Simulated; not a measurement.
**C2H7BO2: one molecule under many settings**

How do the results and run time of C2H7BO2 respond when the settings are drawn wide?

Computed with an electronic-structure code, Gaussian basis. Level: the settings change from run to run.

### 1 The molecule

The structure was relaxed beforehand with PBE0-D4 in a triple-zeta def2 set.

SMILES `CCB(O)O`, 12 atoms, charge 0, spin multiplicity 1.

Atoms are counted from 1 here; the program's logs count them from 0.

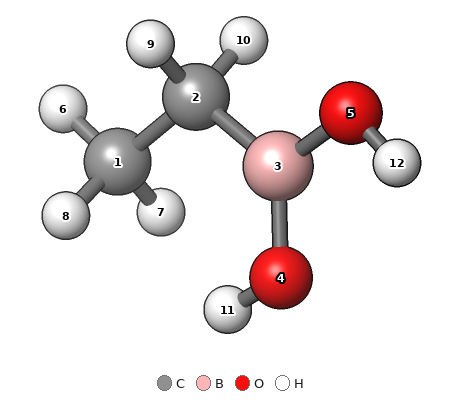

The geometry (carbon grey, boron pink, oxygen red, hydrogen white); atoms are numbered from 1 in the order of the file.

### 2 PBE0-DH/def2-SVP

Input file in.yaml:

```yaml
crystal:
  periodic: [false, false, false]
  atoms:
    - {symbol: C, position_ang: [-1.076387, 0.813452, 0.711067]}
    - {symbol: C, position_ang: [0.395752, 0.481015, 0.502529]}
    - {symbol: B, position_ang: [0.702875, -0.640439, -0.560396]}
    - {symbol: O, position_ang: [-0.264133, -1.304893, -1.267374]}
    - {symbol: O, position_ang: [2.000583, -0.980250, -0.801018]}
    - {symbol: H, position_ang: [-1.218107, 1.596439, 1.459194]}
    - {symbol: H, position_ang: [-1.544827, 1.170254, -0.212052]}
    - {symbol: H, position_ang: [-1.643004, -0.057990, 1.055376]}
    - {symbol: H, position_ang: [0.853545, 0.175712, 1.450851]}
    - {symbol: H, position_ang: [0.950030, 1.380137, 0.208821]}
    - {symbol: H, position_ang: [-1.152528, -1.016187, -1.048716]}
    - {symbol: H, position_ang: [2.073000, -1.672550, -1.464282]}
basis:
  gaussian: {orbitals: def2-SVP}
hamiltonian: {xc: {name: PBE0-DH}}
```

Command:

```console
$ dft run in.yaml --threads 4 --pin off --events-out ev --progress --plain --max-ram 10444MiB
```

The log of the run:

```text
Functional definition: PBE0-DH
  name "PBE0-DH"
  cite "Brémond & Adamo, J. Chem. Phys. 135, 024106 (2011) doi:10.1063/1.3604569"
  cite "Perdew, Burke & Ernzerhof, Phys. Rev. Lett. 77, 3865 (1996) doi:10.1103/PhysRevLett.77.3865"
  parameter a = 1/2
  parameter c = 1/8
  exchange = (1 - a)*pbe_x + a*exact_x
  correlation = (1 - c)*pbe_c + c*(mp2_os + mp2_ss)
1055 factors; integrals over basis functions are off by at most 1.3e-3 eV
mean field evaluation 1: about -6938.3247 eV, gradient 5.7e1 eV
mean field evaluation 2: about -6938.8164 eV, gradient 5.7e1 eV
mean field evaluation 4: about -6945.1473 eV, gradient 3.8e0 eV
mean field evaluation 8: about -6945.1995 eV, gradient 2.0e-1 eV
mean field evaluation 16: about -6945.1997 eV, gradient 4.3e-5 eV
mean field -6945.19966730 eV, -255.2313801478 hartree, gradient 4.6e-6 eV, S^2 0.000000; 0 other end points of the search recorded, 0 dependent functions left out
5 core orbitals not correlated: weight in the atoms' cores, before any rotation towards them, 1.000 or more for the frozen orbitals, at most 0.000 for the correlated occupied ones
reference -6945.19968440 eV, -255.2313807763 hartree; 15, 15 occupied and 85, 85 virtual orbitals, 1055 factors
second order -24.78221721 eV of doubles, -0.00000000 eV of singles
Total energy: -6948.29746155 eV, -255.3452219868 hartree
```

Run time: 2.8 s. Hardware: 4 threads of Intel Xeon at 2.50GHz, shared host.

### 3 SPW92/aug-cc-pVTZ

This run has atoms shaken by 0.03 Å.

Input file in.yaml:

```yaml
crystal:
  periodic: [false, false, false]
  atoms:
    - {symbol: C, position_ang: [-1.086567, 0.800782, 0.696636]}
    - {symbol: C, position_ang: [0.421300, 0.462104, 0.510957]}
    - {symbol: B, position_ang: [0.704151, -0.658936, -0.531302]}
    - {symbol: O, position_ang: [-0.277128, -1.284753, -1.302165]}
    - {symbol: O, position_ang: [1.944210, -0.968287, -0.815174]}
    - {symbol: H, position_ang: [-1.159386, 1.627709, 1.436855]}
    - {symbol: H, position_ang: [-1.496676, 1.180439, -0.209208]}
    - {symbol: H, position_ang: [-1.665573, -0.028512, 1.039975]}
    - {symbol: H, position_ang: [0.875636, 0.144462, 1.486362]}
    - {symbol: H, position_ang: [0.979648, 1.348545, 0.187181]}
    - {symbol: H, position_ang: [-1.120043, -0.994021, -1.081101]}
    - {symbol: H, position_ang: [2.061349, -1.669349, -1.467087]}
basis:
  gaussian: {orbitals: aug-cc-pVTZ}
hamiltonian: {xc: {name: SPW92}}
output: {forces: true}
```

The command is unchanged.

The log of the run (excerpt; [...] marks lines left out):

```text
Functional definition: SPW92
  name "SPW92"
  cite "Dirac, Proc. Camb. Phil. Soc. 26, 376 (1930) doi:10.1017/S0305004100016108"
  cite "Slater, Phys. Rev. 81, 385 (1951) doi:10.1103/PhysRev.81.385"
  cite "Perdew & Wang, Phys. Rev. B 45, 13244 (1992) doi:10.1103/PhysRevB.45.13244"
[...]
1515 factors; their error is unknown
[...]
mean field -6906.88399117 eV, -253.8233050213 hartree, gradient 3.1e-5 eV, S^2 0.000000; 0 other end points of the search recorded, 0 dependent functions left out
[...]
reference -6906.88404854 eV, -253.8233071296 hartree; 20, 20 occupied and 371, 371 virtual orbitals, 1515 factors
Total energy: -6906.88404854 eV, -253.8233071296 hartree
Atom 0 at    -1.086567     0.800782     0.696636 Å, force     2.278097     0.909607     0.885555 eV/Å
Atom 1 at     0.421300     0.462104     0.510957 Å, force    -1.072915    -0.520888     0.577913 eV/Å
Atom 2 at     0.704151    -0.658936    -0.531302 Å, force    -2.253327     0.238823    -0.620942 eV/Å
Atom 3 at    -0.277128    -1.284753    -1.302165 Å, force     3.238007    -0.587015    -0.035225 eV/Å
Atom 4 at     1.944210    -0.968287    -0.815174 Å, force     2.301495    -0.326523     0.088704 eV/Å
Atom 5 at    -1.159386     1.627709     1.436855 Å, force    -0.246618    -0.331476    -0.137137 eV/Å
Atom 6 at    -1.496676     1.180439    -0.209208 Å, force    -0.564501     0.364751    -1.140976 eV/Å
Atom 7 at    -1.665573    -0.028512     1.039975 Å, force    -0.552367    -0.872860     0.386631 eV/Å
Atom 8 at     0.875636     0.144462     1.486362 Å, force    -0.186407     0.257199    -0.422621 eV/Å
Atom 9 at     0.979648     1.348545     0.187181 Å, force     0.108202     0.205894     0.043947 eV/Å
Atom 10 at    -1.120043    -0.994021    -1.081101 Å, force    -2.989754     0.945939     0.722056 eV/Å
Atom 11 at     2.061349    -1.669349    -1.467087 Å, force    -0.059912    -0.283450    -0.347904 eV/Å
Dipole moment:    -0.192802     0.025245     0.034088 e Å
```

Run time: 7.5 s. Hardware: 4 threads of Intel Xeon at 2.50GHz, shared host; peak memory 0.67 GiB.

Largest force 3.291 eV/Å, dipole 0.95 D.

### 4 BLYP/def2-SVP

Options: a grid of angular degree 23, D3(BJ) with three-body dispersion.

Input file in.yaml:

```yaml
crystal:
  periodic: [false, false, false]
  atoms:
    - {symbol: C, position_ang: [-1.076387, 0.813452, 0.711067]}
    - {symbol: C, position_ang: [0.395752, 0.481015, 0.502529]}
    - {symbol: B, position_ang: [0.702875, -0.640439, -0.560396]}
    - {symbol: O, position_ang: [-0.264133, -1.304893, -1.267374]}
    - {symbol: O, position_ang: [2.000583, -0.980250, -0.801018]}
    - {symbol: H, position_ang: [-1.218107, 1.596439, 1.459194]}
    - {symbol: H, position_ang: [-1.544827, 1.170254, -0.212052]}
    - {symbol: H, position_ang: [-1.643004, -0.057990, 1.055376]}
    - {symbol: H, position_ang: [0.853545, 0.175712, 1.450851]}
    - {symbol: H, position_ang: [0.950030, 1.380137, 0.208821]}
    - {symbol: H, position_ang: [-1.152528, -1.016187, -1.048716]}
    - {symbol: H, position_ang: [2.073000, -1.672550, -1.464282]}
basis:
  gaussian: {orbitals: def2-SVP, final_grid: {core_spheres: 8, valence_spheres: 7, degree: 23}}
hamiltonian: {xc: {name: BLYP}, dispersion: d3bjatm}
```

The command is unchanged.

The log of the run:

```text
Functional definition: BLYP
  name "BLYP"
  cite "Becke, Phys. Rev. A 38, 3098 (1988) doi:10.1103/PhysRevA.38.3098"
  cite "Lee, Yang & Parr, Phys. Rev. B 37, 785 (1988) doi:10.1103/PhysRevB.37.785"
  parameter beta = 0.0042
  parameter a = 0.04918
  parameter b = 0.132
  parameter c = 0.2533
  parameter d = 0.349
  exchange = b88_x(beta = beta)
  correlation = lyp_c(a = a, b = b, c = c, d = d)
1162 factors; their error is unknown
mean field evaluation 1: about -6937.4853 eV, gradient 8.9e1 eV
mean field evaluation 2: about -6908.2250 eV, gradient 1.5e2 eV
mean field evaluation 4: about -6953.8002 eV, gradient 9.3e0 eV
mean field evaluation 8: about -6953.9861 eV, gradient 1.8e-1 eV
mean field evaluation 16: about -6953.9447 eV, gradient 2.4e-4 eV
mean field -6953.94465464 eV, -255.5527525049 hartree, gradient 5.8e-5 eV, S^2 0.000000; 0 other end points of the search recorded, 0 dependent functions left out
reference -6953.94502598 eV, -255.5527661516 hartree; 20, 20 occupied and 85, 85 virtual orbitals, 1162 factors
Total energy: -6954.36963419 eV, -255.5683702153 hartree
```

Wall time 0.95 s (4 threads of Intel Xeon at 2.50GHz, shared host).

### 5 RPA/cc-pVTZ

Set apart from the defaults: multiplicity 3, relativity set to none, the search for lower states set to off.

Changes to in.yaml since step 4:

```diff
@@ -16,3 +16,6 @@
 basis:
-  gaussian: {orbitals: def2-SVP, final_grid: {core_spheres: 8, valence_spheres: 7, degree: 23}}
-hamiltonian: {xc: {name: BLYP}, dispersion: d3bjatm}
+  gaussian: {orbitals: cc-pVTZ}
+magnetization: {spin_polarized: true, initial_magnetization: 2}
+hamiltonian: {xc: {name: HF}, pseudopotentials: {relativity: none}}
+correlation: {method: rpa}
+scf: {lower_state_search: off}
```

Launched as before.

The log of the run (excerpt; [...] marks lines left out):

```text
Functional definition: HF
  name "HF"
  cite "Fock, Z. Phys. 61, 126 (1930) doi:10.1007/BF01340294"
  parent pbe
[...]
1433 factors; integrals over basis functions are off by at most 9.5e-4 eV
[...]
mean field -6915.50001275 eV, -254.1399379743 hartree, gradient 2.3e-6 eV, S^2 2.012590; 0 other end points of the search recorded, 0 dependent functions left out
5 core orbitals not correlated: weight in the atoms' cores, before any rotation towards them, 1.000 or more for the frozen orbitals, at most 0.000 for the correlated occupied ones
reference -6915.50001275 eV, -254.1399379743 hartree; 16, 14 occupied and 227, 229 virtual orbitals, 1433 factors
Total energy: -6945.58877145 eV, -255.2456794615 hartree
Checks for a lower state left out: stability, starts, cluster_reference, orbital_swaps, neighbouring_geometries, increment
```

Wall time 15 s (4 threads of Intel Xeon at 2.50GHz, shared host); peak memory 0.61 GiB.

⟨S²⟩ 2.013.

### 6 wPBEh/cc-pVTZ-DK

This run has the search for lower states set to light.

Changes to in.yaml since step 5:

```diff
@@ -16,6 +16,5 @@
 basis:
-  gaussian: {orbitals: cc-pVTZ}
-magnetization: {spin_polarized: true, initial_magnetization: 2}
-hamiltonian: {xc: {name: HF}, pseudopotentials: {relativity: none}}
-correlation: {method: rpa}
-scf: {lower_state_search: off}
+  gaussian: {orbitals: cc-pVTZ-DK}
+hamiltonian: {xc: {name: wPBEh}}
+scf: {lower_state_search: light}
+output: {forces: true}
```

Launched as before.

The log of the run (excerpt; [...] marks lines left out):

```text
Functional definition: wPBEh
  name "wPBEh"
  cite "Heyd, Scuseria & Ernzerhof, J. Chem. Phys. 118, 8207 (2003) doi:10.1063/1.1564060"
  cite "Krukau, Vydrov, Izmaylov & Scuseria, J. Chem. Phys. 125, 224106 (2006) doi:10.1063/1.2404663"
  cite "Heyd & Scuseria, J. Chem. Phys. 120, 7274 (2004) doi:10.1063/1.1668634"
  cite "Ernzerhof & Perdew, J. Chem. Phys. 109, 3313 (1998) doi:10.1063/1.476928"
  cite "Perdew, Burke & Ernzerhof, Phys. Rev. Lett. 77, 3865 (1996) doi:10.1103/PhysRevLett.77.3865"
  parent pbe
[...]
1315 factors; their error is unknown
109 factors; integrals over basis functions are off by at most 5.0e-7 eV
[...]
mean field -6961.06211910 eV, -255.8143144996 hartree, gradient 3.8e-5 eV, S^2 0.000000; 0 other end points of the search recorded, 0 dependent functions left out
[...]
Atom 2 at     0.702875    -0.640439    -0.560396 Å, force    -0.014945    -0.009169    -0.010026 eV/Å
Atom 3 at    -0.264133    -1.304893    -1.267374 Å, force    -0.082207     0.012342     0.006385 eV/Å
Atom 4 at     2.000583    -0.980250    -0.801018 Å, force     0.042023    -0.050773    -0.045900 eV/Å
Atom 5 at    -1.218107     1.596439     1.459194 Å, force    -0.000070    -0.023751    -0.022951 eV/Å
Atom 6 at    -1.544827     1.170254    -0.212052 Å, force     0.013263    -0.013943     0.029918 eV/Å
Atom 7 at    -1.643004    -0.057990     1.055376 Å, force     0.017516     0.027741    -0.013540 eV/Å
Atom 8 at     0.853545     0.175712     1.450851 Å, force    -0.013544     0.012901    -0.031882 eV/Å
Atom 9 at     0.950030     1.380137     0.208821 Å, force    -0.017751    -0.029908     0.012487 eV/Å
Atom 10 at    -1.152528    -1.016187    -1.048716 Å, force     0.074459    -0.016532    -0.011371 eV/Å
Atom 11 at     2.073000    -1.672550    -1.464282 Å, force    -0.016764     0.055532     0.052634 eV/Å
Dipole moment:    -0.274749     0.022864     0.003749 e Å
```

Wall time 9 s (4 threads of Intel Xeon at 2.50GHz, shared host); peak memory 0.7 GiB.

Largest force 0.083 eV/Å, dipole 1.32 D.

(Continued in part 2 of 2.)
